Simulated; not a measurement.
**Geometry relaxation of InBi**

System: InBi (P4/nmm, 4 atoms in the cell).
Method: DFT, r2SCAN, plane-wave PAW, default files, scalar-relativistic, no spin polarisation.

The structure derives from a Materials Project entry. It belongs to a series of runs on one base structure; here: functional r2SCAN, ions relaxed at fixed cell. Figures and captions count atoms from 1; the log counts them from 0 in places.

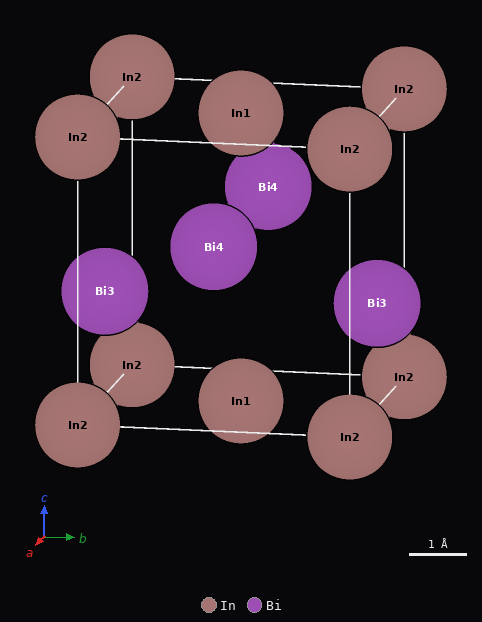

*The starting structure (spheres-only view of the cell of the calculation, seen slightly off an axis; atoms are numbered from 1 in the order of the input).*

**Summary**

| quantity | value |
| --- | --- |
| outcome | converged |
| space group (tolerance 0.01 Å) | P4/nmm (129) |
| electrons treated | 56 |
| free energy | −36045.8732 eV |
| Fermi energy | 9.301 eV |
| pressure | −0.19 GPa |
| final volume | 125.94 Å³ |
| field gradient V_zz (10²¹ V/m²) | In −2.10, In −2.10, Bi −5.14, Bi −5.14 |
| largest force (length of the vector) at the end | 0.007 eV/Å |
| final cell | a = 4.911 Å, b = 4.911 Å, c = 5.222 Å, α = 90.00°, β = 90.00°, γ = 90.00° |
| hardware | 1 thread of Arm Neoverse V1, 112 GiB of memory available, shared host |
| wall time | 66 s |
| peak memory | 0.8 GiB |

**Remarks**

The program warns: the field gradients leave out spin–orbit coupling; the SCF threshold is looser than advised for the printed stress. Spin–orbit coupling is left out, which matters for Bi.

**The input**
```yaml
crystal:
  lattice:
    - [4.9108192, 0.0, 0.0]
    - [0.0, 4.9108192, 0.0]
    - [0.0, 0.0, 5.22228251]
  atoms:
    - { symbol: In, position: [0.5, 0.5, 0.0] }
    - { symbol: In, position: [0.0, 0.0, 0.0] }
    - { symbol: Bi, position: [0.5, 0.0, 0.36001422] }
    - { symbol: Bi, position: [0.0, 0.5, 0.63998578] }
kpoints:
  mp_grid: { grid: [7, 7, 7] }
scf:
  occupations: { method: fermi_dirac, width: 0.05 }
hamiltonian:
  xc: r2scan
  pseudopotentials: { kind: paw }
output:
  forces: true
  stress: true
  populations: true
  efg:
    quadrupole_moments_barn: { In: 0.772, Bi: -0.516 }
    contact_densities: true
relax:
  f_tol: 0.02
  max_steps: 60
```

Launch command:
```bash
dft run input.yaml --threads 1 --pin off --max-ram 3072MiB --backend cpu --events-out ev --progress --plain --runs-dir out
```

**Output**
```
Warning: output.stress: scf.convergence.dr2_threshold = 1e-7 eV (the SCF's general default) is looser than the 4e-10 eV advised for a printed stress (1e-10 eV for each atom of the cell: 4). What an SCF threshold leaves in a stress goes as its square root, and in the free energy as the threshold itself, and one threshold admits the most on a small cell: of the crystals measured, under no hybrid functional and no lock of the moments, on runs that ended without the residual-converged pass, on stresses that held no estimate of that error, the worst erred by over 100 MPa in a component at 1e-7 eV an atom and by under 5 at 1e-10. Every solve of this run answers to scf.convergence.dr2_threshold, and the tensor of one is reported: a single SCF on the reported geometry and on this run's grids (its basis.xc_grid and basis.ecutrho_ratio typed), with scf.convergence.dr2_threshold at 4e-10 eV or tighter, prints it and tightens no other solve. Else set scf.convergence.dr2_threshold to 4e-10 eV or tighter. The threshold is an SCF's pass mark: one that does not reach it within its budget of iterations ends unconverged, or closes short of it on a stop that the run arms, and scf.convergence.dr2_threshold's page says what that costs each kind of run
In, Bi: output.efg is read without spin–orbit coupling, which moves field gradients at and beside such atoms by some per cent and up to a factor of two; PAW files take it under magnetization.noncollinear and magnetization.spin_orbit
Engine: dft, aarch64-unknown-linux-gnu
Pseudopotentials: kind: paw
Pseudopotential: In, paw, valence charge 13, recommended cutoff 500 eV (meta_gga), In.paw
Pseudopotential: Bi, paw, valence charge 15, recommended cutoff 500 eV (meta_gga), Bi.paw
Functional definition: r2SCAN
  parameter k0 = 0.174
  parameter k1 = 0.065
  parameter a1 = 4.9479
  exchange = r2scan_x(k0 = k0, k1 = k1, a1 = a1)
  correlation = r2scan_c
Crystal: 4 atoms, lattice volume = 125.941 Å³
Basis set: ecut = 500 eV, 3163 PW (Γ), exchange–correlation on 144×144×160 points (64 copies of the dense FFT grid, shifted against one another)
Bands: 34, of which v1, the nominal top of the filled ones, is band 28 counted from 1 (27 counted from 0)
Symmetry: 16 space group operations
Space group: P4/nmm (ITA 129), of the structure as read, at distance tolerance 5.0e-5 Å
k-points: 40 of 343
Non-local potential: In, projectors of the file, l = 0: 2, l = 1: 2, l = 2: 2, l = 3: 2
Non-local potential: Bi, projectors of the file, l = 0: 2, l = 1: 2, l = 2: 2, l = 3: 2
PAW form: soft (Blöchl's): semilocal exchange-correlation on the pseudo side does not see the compensation charge
PAW frozen core: In, regenerated for the run's functional (the file was generated under x = pbe(κ = 0.804, μ = 0.2195149727645171), c = pbe(β = 0.06672455060314922))
PAW frozen core: Bi, regenerated for the run's functional (the file was generated under x = pbe(κ = 0.804, μ = 0.2195149727645171), c = pbe(β = 0.06672455060314922))
PAW one-centre angular grid: In, 590 points (default); XC on 289 of its mesh's 2783 points in the sphere
PAW one-centre angular grid: Bi, 590 points (default); XC on 160 Gauss nodes
Initial density: superposition of atomic densities (neutral atoms: chi_scale 0, normalization atom), corrected by the library's trained network
Initial wavefunctions: pseudopotential atomic-orbital guess
Functional: x = r2scan, c = r2scan; τ floored in thin density (d = 2e-4 eV/Å³)
SCF iter   1: F=—  HF=-36045.861989 eV  |F-HF|=—  |Δ(HF+E_count)|=         —  Δρ=6.33e-3  dr2=5.12e-2  dr2_τ=6.15e-3  ethr=1.77e-3  ⟨swp⟩=7.5  Hψ=5787  notcnv=0
preconditioner: auto → Kerker (q_TF=auto, 2.384 Å⁻¹)  [metal: Δε(μ)=0.047 eV  Ē_g=18.239 eV  σ=0.050 eV  W_gap=0.23  n_scr=26 (ndim 8)  ℏωp=24.8 eV  f_vac=0.000  D(μ)=1.31/eV (n_scr^D=6)]
SCF iter   2: F=—  HF=-36045.874378 eV  |F-HF|=—  |Δ(HF+E_count)|=   1.24e-2  Δρ=3.38e-3  dr2=2.00e-2  dr2_τ=2.73e-4  ethr=9.14e-5  ⟨swp⟩=2.1  Hψ=2217  notcnv=0  defer=38
SCF iter   3: F=—  HF=-36045.873136 eV  |F-HF|=—  |Δ(HF+E_count)|=   1.24e-3  Δρ=6.99e-4  dr2=1.73e-3  dr2_τ=1.86e-5  ethr=3.57e-5  ⟨swp⟩=2.5  Hψ=2153  notcnv=0  defer=38
SCF iter   4: F=—  HF=-36045.873136 eV  |F-HF|=—  |Δ(HF+E_count)|=   1.55e-7  Δρ=2.10e-4  dr2=9.09e-5  dr2_τ=1.01e-6  ethr=3.10e-6  ⟨swp⟩=2.0  Hψ=1597  notcnv=0  defer=38
iter 5 did not close the SCF: its close was put off for the readings that it lacked (scf_convergence_deferred on its scf_iter line)
SCF iter   5: F=-36045.873174 eV  HF=-36045.873170 eV  |F-HF|=3.65e-6  |Δ(HF+E_count)|=   3.37e-5  Δρ=5.61e-5  dr2=7.36e-6  dr2_τ=8.36e-8  ethr=1.62e-7  ⟨swp⟩=2.0  Hψ=1645  notcnv=0  defer=38
SCF iter   6: F=-36045.873175 eV  HF=-36045.873175 eV  |F-HF|=3.18e-7  |Δ(HF+E_count)|=   4.70e-6  Δρ=2.14e-5  dr2=1.17e-6  dr2_τ=7.67e-9  ethr=1.31e-8  ⟨swp⟩=3.0  Hψ=5383  notcnv=0
SCF 1 converged in 6 iterations: F = -36045.873175 eV  dr2 = 1.17e-6
  greatest PAW one-centre occupation: 0.985 electrons in one spin orbital (limit 2), on the Bi atom at site 3 (counted from 0), in its partial waves of l = 2
relax step   1: F+E_penalty+E_count = -36045.87317514 eV  Δ(F+E_penalty+E_count) = +0.000e0 eV  max|allowed force component| = 7.269e-3 eV/Å  Δτ_max = 0.0000 Å  (6 SCF iters, dr2 threshold 1.00e-5 eV, accepted)
Initial density: handed on by an earlier stage of this run
Initial wavefunctions: those handed on with the density
iter 1 solved again at ethr=2.10e-9 eV; its pass at ethr=3.10e-3 eV (dr2=1.18e-6 eV) is discarded
SCF iter   1: F=—  HF=-36045.873175 eV  |F-HF|=—  |Δ(HF+E_count)|=         —  Δρ=2.14e-5  dr2=1.17e-6  dr2_τ=7.67e-9  ethr=2.10e-9  ⟨swp⟩=1.0  Hψ=3706  notcnv=0  defer=38
preconditioner: auto → Kerker (q_TF=auto, 2.384 Å⁻¹)  [metal: Δε(μ)=0.039 eV  Ē_g=18.156 eV  σ=0.050 eV  W_gap=0.19  n_scr=26 (ndim 8)  ℏωp=24.8 eV  f_vac=0.000  D(μ)=1.32/eV (n_scr^D=6)]
SCF iter   2: F=—  HF=-36045.873175 eV  |F-HF|=—  |Δ(HF+E_count)|=   2.06e-7  Δρ=1.64e-5  dr2=7.22e-7  dr2_τ=2.25e-9  ethr=2.10e-9  ⟨swp⟩=1.0  Hψ=1322  notcnv=0  defer=38
SCF iter   3: F=-36045.873175 eV  HF=-36045.873175 eV  |F-HF|=1.26e-8  |Δ(HF+E_count)|=   3.13e-7  Δρ=2.89e-6  dr2=4.39e-8  dr2_τ=2.99e-10  ethr=1.79e-10  ⟨swp⟩=3.8  Hψ=5346  notcnv=0
SCF 2 converged in 3 iterations: F = -36045.873175 eV  dr2 = 4.39e-8
relax step   2: F+E_penalty+E_count = -36045.87317534 eV  Δ(F+E_penalty+E_count) = -1.913e-7 eV  max|allowed force component| = 7.072e-3 eV/Å  Δτ_max = 0.0000 Å  (3 SCF iters, accepted)
NSCF: frozen V_eff on 40 k-points
the band table was solved once a step of the walk had ended and its energy, with any forces and stress, was formed, with the checks that follow a solve (5924 applications of the Hamiltonian). They found nothing against the state; the energy, forces and stress were not computed again (output.eigenvalues in the input reference)
iter 1 solved again at ethr=7.82e-11 eV; its pass at ethr=3.10e-3 eV (dr2=4.38e-8 eV) is discarded
SCF iter   1: F=—  HF=-36045.873175 eV  |F-HF|=—  |Δ(HF+E_count)|=         —  Δρ=2.89e-6  dr2=4.39e-8  dr2_τ=2.99e-10  ethr=7.82e-11  ⟨swp⟩=2.0  Hψ=5500  notcnv=0
SCF iter   2: F=-36045.873175 eV  HF=-36045.873175 eV  |F-HF|=7.39e-9  |Δ(HF+E_count)|=  4.00e-10  Δρ=2.29e-6  dr2=2.70e-8  dr2_τ=4.22e-11  ethr=7.82e-11  ⟨swp⟩=3.5  Hψ=2982  notcnv=0
SCF 3 converged in 2 iterations: F = -36045.873175 eV  dr2 = 2.70e-8
```

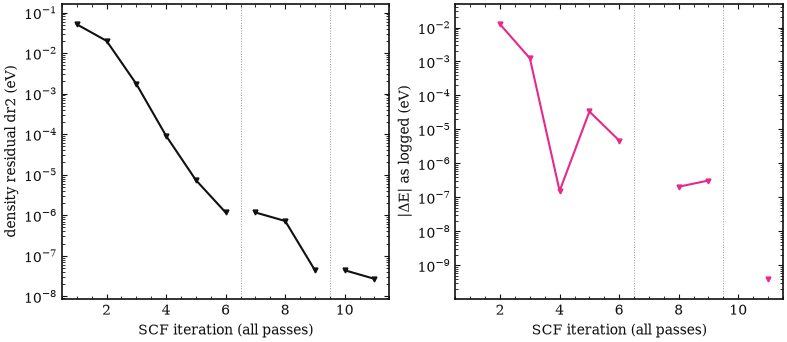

*Convergence of the self-consistent field: density residual dr2 and size of the energy change against the SCF iteration. Dotted lines part the SCF passes that the log prints in full.*

```
NSCF: frozen V_eff on 40 k-points
the band table was solved once a step of the walk had ended and its energy, with any forces and stress, was formed, with the checks that follow a solve (5602 applications of the Hamiltonian). They found nothing against the state; the energy, forces and stress were not computed again (output.eigenvalues in the input reference)
SCF converged after 2 iterations
Free energy (F): -36045.873175 eV
Harris-Foulkes:  -36045.873175 eV  (|F-HF|=7.39e-9)
Internal energy: -36045.862982 eV  (E = F + TS)
E sigma→0 (E₀):  -36045.868079 eV
Entropy (-TS):   -0.010193 eV (-2.548 meV/atom)
Fermi energy:    9.300560 eV
--- Per-component energies (eV) ---
  E_band       = -320.690465
  E_kinetic    = 1085.574645
  E_local      = -5418.475415  (includes V_loc(G=0)·N_el)
  E_nonlocal   = 1854.949458
  E_hartree    = 1928.866428
  E_xc         = -682.964167
  E_vxc        = -525.713961  (∫ρ·V_xc dr)
  E_paw        = -29742.797931  (= ΣΔE_a)
  E_vpaw       = -1211.529618  (= ΣTr[D̂ρ^β])
  E_aug_tail   = -0.000525  (compensation charges beyond the density's cutoff)
  E_vtau       = 36.772122  (kinetic-family band-sum trace: ∫τ·v_τ [+ j·A + Jᵃ·Aᵃ] dr)
  E_ewald      = -5074.697660
  E_core_change = 3.682186  (= ΣΔE_core)
  E_smearing   = -0.010193  (= −TS)
  E_closure    = 0.000000  (closes the sum)
  Σ components = -36045.873175   (vs F -36045.873175, Δ=0.00e0)
--- Forces (eV/Å), atoms counted from 1 ---
  atom   1  In     0.00000000     0.00000000    -0.00000000
  atom   2  In     0.00000000     0.00000000    -0.00000000
  atom   3  Bi     0.00000000     0.00000000    -0.00704670
  atom   4  Bi     0.00000000     0.00000000     0.00704670
  max |Σ_I F_I| component: 3.47e-18 eV/Å
--- Stress (GPa, compression-positive) ---
       -0.287930       0.000000       0.000000
        0.000000      -0.287930       0.000000
        0.000000       0.000000      -0.003446
  P = ⅓ Tr σ = -0.1931 GPa (-1.931 kbar)
--- PAW observables at the nuclei: V_zz in 10²¹ V/m², potentials from the cell's mean, atoms counted from 1 ---
  atom   1  In V_zz =    -2.103138   η = 0.0000   by run symmetry: allowed   C_q = -39.2590 MHz
            electrostatic potential = -7940.166322 V   contact ρ = 1132324.688255 e/Å³
  atom   2  In V_zz =    -2.103138   η = 0.0000   by run symmetry: allowed   C_q = -39.2590 MHz
            electrostatic potential = -7940.166322 V   contact ρ = 1132324.688255 e/Å³
  atom   3  Bi V_zz =    -5.135456   η = 0.0000   by run symmetry: allowed   C_q = +64.0742 MHz
            electrostatic potential = -17830.640323 V   contact ρ = 17898724.578174 e/Å³
  atom   4  Bi V_zz =    -5.135456   η = 0.0000   by run symmetry: allowed   C_q = +64.0742 MHz
            electrostatic potential = -17830.640323 V   contact ρ = 17898724.578174 e/Å³
--- Band table (eV; the first three rows and the last of 40) ---
  k-point 0: bands = ["-13.8863", "-13.8845", "-13.8655", "-13.8655", "-13.8496", "-13.8496", "-13.8467", "-13.8419", "-13.8385", "-13.8096", "-5.8939", "-5.8920", "-5.7727", "-5.7607", "-5.7607", "-5.6763", "-5.6763", "-5.6393", "-5.6317", "-5.5303", "-3.0019", "-0.6423", "4.2694", "6.2661", "6.2661", "6.9576", "7.7800", "10.2573", "10.3498", "10.3498", "12.5491", "12.5995", "12.5995", "12.8456"]
  k-point 1: bands = ["-13.8860", "-13.8841", "-13.8653", "-13.8653", "-13.8498", "-13.8498", "-13.8469", "-13.8416", "-13.8381", "-13.8099", "-5.8944", "-5.8920", "-5.7715", "-5.7624", "-5.7624", "-5.6768", "-5.6768", "-5.6394", "-5.6309", "-5.5303", "-2.9137", "-0.7729", "4.0868", "6.3981", "6.3981", "7.0046", "8.1863", "9.9714", "9.9715", "9.9715", "12.3549", "12.7431", "12.7431", "13.0800"]
  k-point 2: bands = ["-13.8853", "-13.8834", "-13.8649", "-13.8649", "-13.8503", "-13.8503", "-13.8475", "-13.8408", "-13.8373", "-13.8105", "-5.8954", "-5.8921", "-5.7689", "-5.7662", "-5.7662", "-5.6779", "-5.6779", "-5.6394", "-5.6292", "-5.5303", "-2.6633", "-1.1229", "3.7978", "6.7866", "6.7866", "7.1205", "8.5510", "9.1352", "9.1352", "10.2337", "11.5807", "13.1389", "13.1389", "13.8221"]
  k-point 39: bands = ["-13.8693", "-13.8666", "-13.8626", "-13.8601", "-13.8595", "-13.8540", "-13.8513", "-13.8433", "-13.8308", "-13.8296", "-5.8501", "-5.8489", "-5.8105", "-5.7971", "-5.7234", "-5.7136", "-5.6681", "-5.6637", "-5.6202", "-5.6090", "-1.3315", "-1.2745", "3.8623", "4.0993", "5.4503", "5.7835", "6.2664", "6.5579", "13.1827", "13.6593", "14.2714", "14.4788", "15.9766", "16.0591"]
--- Relaxed structure (2 steps of the walk, 2 accepted, 0 SCFs on fresh bases) ---
  F+E_penalty+E_count = -36045.87317534 eV   max|allowed force component| = 7.072e-3 eV/Å
  atoms:
    - { symbol: In, position: [0.5, 0.5, 0.0] }
    - { symbol: In, position: [0.0, 0.0, 0.0] }
    - { symbol: Bi, position: [0.5, 0.0, 0.36001422] }
    - { symbol: Bi, position: [0.0, 0.5, 0.63998578] }
--- Löwdin populations: 4 sites ---
  site symbol       q [e]
     0     In     12.9757
     1     In     12.9757
     2     Bi     14.9686
     3     Bi     14.9686
  spilling = 0.001988 (of n_electrons = 56.000000)
```

**Trajectory as extended XYZ (Å, eV, eV/Å), 2 frames, from step=1 to step=2**
```
4
Lattice="4.9108 0.0000 0.0000 0.0000 4.9108 0.0000 0.0000 0.0000 5.2223" Properties=species:S:1:pos:R:3:forces:R:3 step=1 energy=-36045.87318
In    2.4554    2.4554    0.0000    0.0000   0.0000   0.0000
In    0.0000    0.0000    0.0000    0.0000   0.0000   0.0000
Bi    2.4554    0.0000    1.8801    0.0000   0.0000  -0.0073
Bi    0.0000    2.4554    3.3422    0.0000   0.0000   0.0073
4
Lattice="4.9108 0.0000 0.0000 0.0000 4.9108 0.0000 0.0000 0.0000 5.2223" Properties=species:S:1:pos:R:3:forces:R:3 step=2 energy=-36045.87318
In    2.4554    2.4554    0.0000    0.0000   0.0000   0.0000
In    0.0000    0.0000    0.0000    0.0000   0.0000   0.0000
Bi    2.4554    0.0000    1.8801    0.0000   0.0000  -0.0071
Bi    0.0000    2.4554    3.3422    0.0000   0.0000   0.0071
```
